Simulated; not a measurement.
# Molecular dynamics of SnSi₃H₉Cl (part 1 of 3)

System: SnSi₃H₉Cl, SMILES [SiH3][Sn]([SiH3])([SiH3])[Cl].
Method: RKS PBE-d3bjatm/def2-SVP.

The geometry comes from this level: PBE0-D4/def2-TZVP. Figures and captions count atoms from 1; the log counts them from 0 in places.

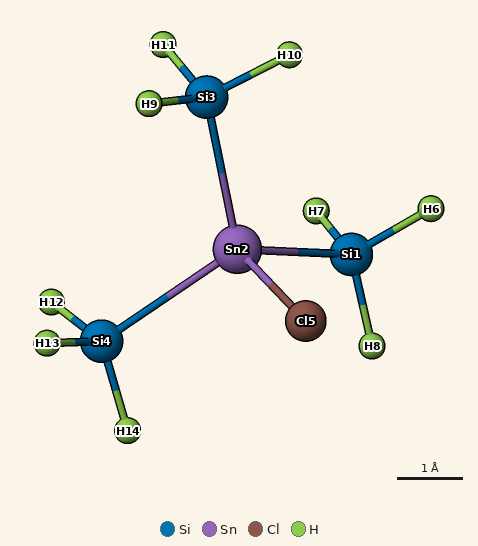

Figure 1. The starting structure (ball-and-stick view, seen at a tilt; atoms are numbered from 1 in the order of the input). Sticks mark near contacts.

## Summary

| quantity | value |
| --- | --- |
| outcome | finished |
| mean temperature over the second half | 623 K |
| trajectory | 50 steps, 50 fs |
| ensemble | nvt_langevin |
| temperature in the input | 1000 K |
| time step | 1 fs |
| potential energy (last step) | −42104.6968 eV |
| mean-field energy (last step) | −42104.2958 eV |
| dispersion energy (last step) | −0.4011 eV |
| SCF solution under orbital rotations (last step) | stable |
| largest force (length of the vector) (last step) | 4.367 eV/Å |
| dipole moment (last step) | 2.57 D |
| hardware | 4 threads of Intel Xeon @ 2.50GHz, 31 GiB of memory available, shared host |
| wall time | 95 s (CPU time 5.8 min) |
| peak memory | 0.65 GiB |

## Remarks

So short a trajectory is not equilibrated. The logged temperature at the start can lie below the typed one, since it is counted over all degrees of freedom. The temperature stays far from the 1000 K of the thermostat over the second half: the run isn't equilibrated.

## Input
```yaml
crystal:
  periodic: [false, false, false]
  atoms:
    - {symbol: Si, position_ang: [-2.315528, 0.946582, 0.084891]}
    - {symbol: Sn, position_ang: [0.164731, 0.341597, -0.193341]}
    - {symbol: Si, position_ang: [1.482442, 0.193521, 2.005965]}
    - {symbol: Si, position_ang: [0.624189, -1.571420, -1.843927]}
    - {symbol: Cl, position_ang: [1.084115, 2.240348, -1.269489]}
    - {symbol: H, position_ang: [-2.437978, 2.171365, 0.915650]}
    - {symbol: H, position_ang: [-3.021019, -0.177033, 0.758190]}
    - {symbol: H, position_ang: [-2.923780, 1.178988, -1.249737]}
    - {symbol: H, position_ang: [2.927111, 0.019182, 1.709701]}
    - {symbol: H, position_ang: [1.275079, 1.434367, 2.794970]}
    - {symbol: H, position_ang: [0.996530, -0.974398, 2.789199]}
    - {symbol: H, position_ang: [0.105239, -2.844171, -1.274392]}
    - {symbol: H, position_ang: [2.087215, -1.693719, -2.067075]}
    - {symbol: H, position_ang: [-0.061448, -1.294308, -3.131706]}
basis:
  gaussian: {orbitals: def2-SVP}
hamiltonian: {xc: {name: PBE}, dispersion: d3bjatm}
md: {timestep: 1 fs, n_steps: 50, ensemble: nvt_langevin, temperature: 1000, initial_velocities: maxwell_boltzmann, friction: 0.01, seed: 776}
```

Command:
```bash
dft run in.yaml --threads 4 --pin off --events-out ev --progress --plain --max-ram 11315MiB
```

## Output
```
Functional definition: PBE
  name "PBE"
  cite "Perdew, Burke & Ernzerhof, Phys. Rev. Lett. 77, 3865 (1996) doi:10.1103/PhysRevLett.77.3865"
  parent pbe
  parameter kappa = 0.804
  parameter beta = 0.06672455060314922
  exchange = pbe_x(kappa = kappa, mu = beta*pi^2/3)
  correlation = pbe_c(beta = beta)
1596 factors; their error is unknown
mean field evaluation 1: about -42103.3645 eV, gradient 2.3e1 eV
mean field evaluation 2: about -42103.1085 eV, gradient 2.7e1 eV
mean field evaluation 4: about -42105.4035 eV, gradient 1.6e0 eV
mean field evaluation 8: about -42105.4126 eV, gradient 2.6e-2 eV
mean field evaluation 16: about -42105.3015 eV, gradient 4.3e-5 eV
mean field -42105.30154918 eV, -1547.3412919338 hartree, gradient 4.3e-5 eV, S^2 0.000000; 0 other end points of the search recorded, 0 dependent functions left out
the calculation of the forces begins
reference -42105.30159789 eV, -1547.3412937241 hartree; 45, 45 occupied and 98, 98 virtual orbitals, 1596 factors
md step     0: t =     0.00 fs  T =   928.6 K  F+E_penalty+E_count = -42105.71040508 eV  E_kin = 1.680380 eV  (24 SCF iters)
these checks for a lower state are left out or cut short: starts, cluster_reference, orbital_swaps, neighbouring_geometries, increment
1596 factors; their error is unknown
mean field -42105.17936917 eV, -1547.3368019015 hartree, gradient 1.0e-5 eV, S^2 0.000000; 0 other end points of the search recorded, 0 dependent functions left out
the calculation of the forces begins
reference -42105.17941774 eV, -1547.3368036865 hartree; 45, 45 occupied and 98, 98 virtual orbitals, 1596 factors
md step     1: t =     1.00 fs  T =   827.7 K  F+E_penalty+E_count = -42105.58822982 eV  E_kin = 1.497922 eV  (26 SCF iters, 3 dispersion substeps)
[... from here on the SCF iterations and repeated set-up lines of each step are left out, up to the last step ...]
md step     2: t =     2.00 fs  T =   649.0 K  F+E_penalty+E_count = -42105.36755874 eV  E_kin = 1.174397 eV  (28 SCF iters, 3 dispersion substeps)
md step     3: t =     3.00 fs  T =   558.3 K  F+E_penalty+E_count = -42105.21964738 eV  E_kin = 1.010324 eV  (27 SCF iters, 3 dispersion substeps)
md step     4: t =     4.00 fs  T =   556.2 K  F+E_penalty+E_count = -42105.21507357 eV  E_kin = 1.006567 eV  (29 SCF iters, 3 dispersion substeps)
md step     5: t =     5.00 fs  T =   610.9 K  F+E_penalty+E_count = -42105.27519774 eV  E_kin = 1.105535 eV  (28 SCF iters, 3 dispersion substeps)
md step     6: t =     6.00 fs  T =   682.5 K  F+E_penalty+E_count = -42105.29100202 eV  E_kin = 1.235117 eV  (29 SCF iters, 3 dispersion substeps)
md step     7: t =     7.00 fs  T =   674.7 K  F+E_penalty+E_count = -42105.20698649 eV  E_kin = 1.220966 eV  (29 SCF iters, 3 dispersion substeps)
md step     8: t =     8.00 fs  T =   632.3 K  F+E_penalty+E_count = -42105.04960155 eV  E_kin = 1.144290 eV  (27 SCF iters, 3 dispersion substeps)
md step     9: t =     9.00 fs  T =   563.3 K  F+E_penalty+E_count = -42104.87452455 eV  E_kin = 1.019347 eV  (28 SCF iters, 3 dispersion substeps)
md step    10: t =    10.00 fs  T =   486.6 K  F+E_penalty+E_count = -42104.73896966 eV  E_kin = 0.880521 eV  (28 SCF iters, 3 dispersion substeps)
md step    11: t =    11.00 fs  T =   456.2 K  F+E_penalty+E_count = -42104.66217930 eV  E_kin = 0.825544 eV  (29 SCF iters, 3 dispersion substeps)
md step    12: t =    12.00 fs  T =   432.2 K  F+E_penalty+E_count = -42104.65667532 eV  E_kin = 0.782061 eV  (29 SCF iters, 3 dispersion substeps)
md step    13: t =    13.00 fs  T =   528.0 K  F+E_penalty+E_count = -42104.77659116 eV  E_kin = 0.955538 eV  (29 SCF iters, 3 dispersion substeps)
md step    14: t =    14.00 fs  T =   600.2 K  F+E_penalty+E_count = -42105.00353323 eV  E_kin = 1.086165 eV  (27 SCF iters, 3 dispersion substeps)
md step    15: t =    15.00 fs  T =   663.2 K  F+E_penalty+E_count = -42105.22775928 eV  E_kin = 1.200090 eV  (26 SCF iters, 3 dispersion substeps)
md step    16: t =    16.00 fs  T =   732.3 K  F+E_penalty+E_count = -42105.33219079 eV  E_kin = 1.325223 eV  (27 SCF iters, 3 dispersion substeps)
md step    17: t =    17.00 fs  T =   679.4 K  F+E_penalty+E_count = -42105.24174899 eV  E_kin = 1.229426 eV  (27 SCF iters, 3 dispersion substeps)
md step    18: t =    18.00 fs  T =   571.9 K  F+E_penalty+E_count = -42105.01746491 eV  E_kin = 1.034987 eV  (27 SCF iters, 3 dispersion substeps)
md step    19: t =    19.00 fs  T =   441.8 K  F+E_penalty+E_count = -42104.82216210 eV  E_kin = 0.799412 eV  (28 SCF iters, 3 dispersion substeps)
md step    20: t =    20.00 fs  T =   438.1 K  F+E_penalty+E_count = -42104.80508964 eV  E_kin = 0.792783 eV  (28 SCF iters, 3 dispersion substeps)
md step    21: t =    21.00 fs  T =   525.7 K  F+E_penalty+E_count = -42104.95477647 eV  E_kin = 0.951414 eV  (28 SCF iters, 3 dispersion substeps)
md step    22: t =    22.00 fs  T =   647.4 K  F+E_penalty+E_count = -42105.12436351 eV  E_kin = 1.171550 eV  (28 SCF iters, 3 dispersion substeps)
md step    23: t =    23.00 fs  T =   663.7 K  F+E_penalty+E_count = -42105.19720955 eV  E_kin = 1.201064 eV  (27 SCF iters, 3 dispersion substeps)
md step    24: t =    24.00 fs  T =   659.2 K  F+E_penalty+E_count = -42105.17353364 eV  E_kin = 1.192911 eV  (28 SCF iters, 3 dispersion substeps)
md step    25: t =    25.00 fs  T =   601.9 K  F+E_penalty+E_count = -42105.09778412 eV  E_kin = 1.089288 eV  (28 SCF iters, 3 dispersion substeps)
md step    26: t =    26.00 fs  T =   538.4 K  F+E_penalty+E_count = -42104.99542468 eV  E_kin = 0.974246 eV  (28 SCF iters, 3 dispersion substeps)
md step    27: t =    27.00 fs  T =   492.1 K  F+E_penalty+E_count = -42104.87277754 eV  E_kin = 0.890469 eV  (28 SCF iters, 3 dispersion substeps)
md step    28: t =    28.00 fs  T =   461.7 K  F+E_penalty+E_count = -42104.79134863 eV  E_kin = 0.835586 eV  (28 SCF iters, 3 dispersion substeps)
md step    29: t =    29.00 fs  T =   469.2 K  F+E_penalty+E_count = -42104.82519088 eV  E_kin = 0.849130 eV  (28 SCF iters, 3 dispersion substeps)
md step    30: t =    30.00 fs  T =   548.1 K  F+E_penalty+E_count = -42105.00292654 eV  E_kin = 0.991783 eV  (28 SCF iters, 3 dispersion substeps)
md step    31: t =    31.00 fs  T =   742.3 K  F+E_penalty+E_count = -42105.24344027 eV  E_kin = 1.343234 eV  (28 SCF iters, 3 dispersion substeps)
md step    32: t =    32.00 fs  T =   833.9 K  F+E_penalty+E_count = -42105.36550243 eV  E_kin = 1.509063 eV  (28 SCF iters, 3 dispersion substeps)
md step    33: t =    33.00 fs  T =   746.8 K  F+E_penalty+E_count = -42105.27367173 eV  E_kin = 1.351517 eV  (28 SCF iters, 3 dispersion substeps)
md step    34: t =    34.00 fs  T =   668.4 K  F+E_penalty+E_count = -42105.06654979 eV  E_kin = 1.209568 eV  (28 SCF iters, 3 dispersion substeps)
md step    35: t =    35.00 fs  T =   591.6 K  F+E_penalty+E_count = -42104.91312833 eV  E_kin = 1.070493 eV  (28 SCF iters, 3 dispersion substeps)
md step    36: t =    36.00 fs  T =   594.5 K  F+E_penalty+E_count = -42104.91856747 eV  E_kin = 1.075900 eV  (29 SCF iters, 3 dispersion substeps)
md step    37: t =    37.00 fs  T =   627.0 K  F+E_penalty+E_count = -42105.02515325 eV  E_kin = 1.134721 eV  (27 SCF iters, 3 dispersion substeps)
md step    38: t =    38.00 fs  T =   643.9 K  F+E_penalty+E_count = -42105.11051904 eV  E_kin = 1.165228 eV  (29 SCF iters, 3 dispersion substeps)
md step    39: t =    39.00 fs  T =   630.1 K  F+E_penalty+E_count = -42105.12355609 eV  E_kin = 1.140259 eV  (29 SCF iters, 3 dispersion substeps)
md step    40: t =    40.00 fs  T =   656.8 K  F+E_penalty+E_count = -42105.06856730 eV  E_kin = 1.188507 eV  (29 SCF iters, 3 dispersion substeps)
md step    41: t =    41.00 fs  T =   602.6 K  F+E_penalty+E_count = -42104.95944836 eV  E_kin = 1.090540 eV  (29 SCF iters, 3 dispersion substeps)
md step    42: t =    42.00 fs  T =   510.4 K  F+E_penalty+E_count = -42104.82759832 eV  E_kin = 0.923607 eV  (28 SCF iters, 3 dispersion substeps)
md step    43: t =    43.00 fs  T =   474.8 K  F+E_penalty+E_count = -42104.72430454 eV  E_kin = 0.859158 eV  (29 SCF iters, 3 dispersion substeps)
md step    44: t =    44.00 fs  T =   508.6 K  F+E_penalty+E_count = -42104.69647183 eV  E_kin = 0.920416 eV  (29 SCF iters, 3 dispersion substeps)
md step    45: t =    45.00 fs  T =   551.5 K  F+E_penalty+E_count = -42104.75562906 eV  E_kin = 0.998066 eV  (29 SCF iters, 3 dispersion substeps)
md step    46: t =    46.00 fs  T =   705.9 K  F+E_penalty+E_count = -42104.88880709 eV  E_kin = 1.277497 eV  (28 SCF iters, 3 dispersion substeps)
md step    47: t =    47.00 fs  T =   752.9 K  F+E_penalty+E_count = -42104.99228513 eV  E_kin = 1.362548 eV  (28 SCF iters, 3 dispersion substeps)
md step    48: t =    48.00 fs  T =   741.1 K  F+E_penalty+E_count = -42104.97867182 eV  E_kin = 1.341154 eV  (28 SCF iters, 3 dispersion substeps)
md step    49: t =    49.00 fs  T =   781.9 K  F+E_penalty+E_count = -42104.85527396 eV  E_kin = 1.414880 eV  (29 SCF iters, 3 dispersion substeps)
these checks for a lower state are left out or cut short: starts, cluster_reference, orbital_swaps, neighbouring_geometries, increment
1596 factors; their error is unknown
mean field -42104.29570622 eV, -1547.3043278868 hartree, gradient 1.6e-5 eV, S^2 0.000000; 0 other end points of the search recorded, 0 dependent functions left out
the calculation of the forces begins
reference -42104.29575495 eV, -1547.3043296777 hartree; 45, 45 occupied and 98, 98 virtual orbitals, 1596 factors
1596 factors; their error is unknown
mean field evaluation 416: about -42104.2957 eV, gradient 2.2e-2 eV
mean field -42104.29570622 eV, -1547.3043278868 hartree, gradient 1.5e-5 eV, S^2 0.000000; 1 other end points of the search recorded, 0 dependent functions left out
the calculation of the forces begins
reference -42104.29575495 eV, -1547.3043296777 hartree; 45, 45 occupied and 98, 98 virtual orbitals, 1596 factors
md step    50: t =    50.00 fs  T =   713.9 K  F+E_penalty+E_count = -42104.69678868 eV  E_kin = 1.291948 eV  (27 SCF iters, 3 dispersion substeps)
```

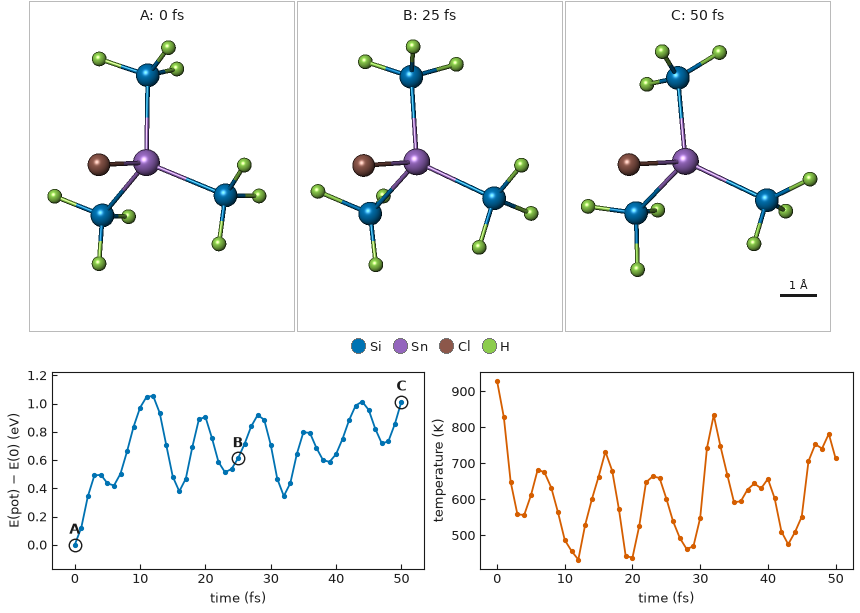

Figure 2. Frames of the molecular dynamics (ball-and-stick, seen at a tilt) above the curves, on which the letters mark them. The trajectory kept here has 51 frames over 50 fs. The temperature starts at 929 K, ranges from 432 to 929 K and averages 623 K over the second half. The potential energy ends 1.014 eV above its first value. After an unweighted best fit of the last frame on the first, the root-mean-square displacement is 0.61 Å, and H9 has moved furthest (1.19 Å).

```
Total energy: -42104.69683741 eV, -1547.3190691863 hartree
Atom 0 at    -2.528091     0.887123     0.038387 Å, force     0.390980     0.251911     1.068697 eV/Å
Atom 1 at     0.074487     0.287701    -0.210812 Å, force    -0.697930     0.926910    -1.034993 eV/Å
Atom 2 at     1.600046    -0.039078     1.737965 Å, force    -0.118704    -0.644148     0.867910 eV/Å
Atom 3 at     0.583512    -1.594779    -1.960074 Å, force    -3.882532    -1.998188     0.003575 eV/Å
Atom 4 at     1.223084     2.111337    -1.435132 Å, force    -0.339313    -0.424106     0.395508 eV/Å
Atom 5 at    -3.288588     1.729166     1.101822 Å, force     0.833474    -0.161466    -0.399587 eV/Å
Atom 6 at    -3.042568    -0.458138     0.265628 Å, force    -0.355629    -0.925684     0.074816 eV/Å
Atom 7 at    -2.942687     1.302546    -1.278097 Å, force    -0.348968     0.419581    -1.089432 eV/Å
Atom 8 at     2.331827    -1.252607     1.273594 Å, force     0.617473     0.064267    -0.077534 eV/Å
Atom 9 at     2.285022     1.251254     1.940181 Å, force     0.540774     0.241225    -0.021943 eV/Å
Atom 10 at     1.045055    -0.490691     3.067193 Å, force    -0.259671     0.157511    -0.111723 eV/Å
Atom 11 at     0.228436    -3.037468    -1.338043 Å, force     0.480586     1.194517    -0.096462 eV/Å
Atom 12 at     1.837771    -1.695318    -2.532980 Å, force     2.671446     0.132600    -0.673362 eV/Å
Atom 13 at    -0.327775    -1.830086    -3.269382 Å, force     0.468016     0.765071     1.094528 eV/Å
Dipole moment:    -0.163976    -0.191070     0.471578 e Å
```

## Trajectory as extended XYZ (Å, eV, eV/Å), 33 of the 51 frames kept, from step=0 to step=50
```
14
Properties=species:S:1:pos:R:3:forces:R:3 step=0 time_fs=0.0 energy=-42105.71040 temperature=928.6
Si   -2.3155    0.9466    0.0849    0.1635  -0.0664  -0.0063
Sn    0.1647    0.3416   -0.1933   -0.1390  -0.2870   0.1626
Si    1.4824    0.1935    2.0060   -0.1041  -0.0128  -0.1418
Si    0.6242   -1.5714   -1.8439   -0.0441   0.1115   0.1295
Cl    1.0841    2.2403   -1.2695    0.2152   0.4446  -0.2520
H    -2.4380    2.1714    0.9156   -0.0357   0.2713   0.1807
H    -3.0210   -0.1770    0.7582   -0.1695  -0.2365   0.1463
H    -2.9238    1.1790   -1.2497   -0.1413   0.0552  -0.2909
H     2.9271    0.0192    1.7097    0.3211  -0.0363  -0.0568
H     1.2751    1.4344    2.7950   -0.0387   0.2719   0.1795
H     0.9965   -0.9744    2.7892   -0.0944  -0.2514   0.1843
H     0.1052   -2.8442   -1.2744   -0.1082  -0.2869   0.1097
H     2.0872   -1.6937   -2.0671    0.3215  -0.0324  -0.0563
H    -0.0614   -1.2943   -3.1317   -0.1462   0.0551  -0.2885
14
Properties=species:S:1:pos:R:3:forces:R:3 step=2 time_fs=2.0 energy=-42105.36756 temperature=649.0
Si   -2.3068    0.9258    0.0845    0.3614   2.1021   0.2489
Sn    0.1559    0.3467   -0.1917    0.1034  -0.3936   0.2049
Si    1.4993    0.1827    2.0005    0.1364   0.8738  -1.1911
Si    0.6278   -1.5620   -1.8421   -2.2848   0.1024  -0.5711
Cl    1.0890    2.2345   -1.2708    0.1936   0.4481  -0.2433
H    -2.5333    2.2279    0.9189    0.3034  -0.6963  -0.3706
H    -3.0572   -0.0984    0.7230   -0.8022  -1.3425   0.7404
H    -2.9002    1.2139   -1.2295   -0.2001   0.0122  -0.6280
H     2.9200   -0.0641    1.7157    0.6178   0.0589  -0.1534
H     1.2702    1.4323    2.7296    0.0169   0.6071   0.3891
H     1.0405   -0.9092    2.7654   -0.7428  -1.5196   1.0950
H     0.1236   -2.8587   -1.2877    0.0359  -0.1447   0.1413
H     2.0027   -1.6317   -2.1354    1.9897  -0.1379  -0.2967
H    -0.1133   -1.3638   -3.1905    0.2715   0.0301   0.6345
```
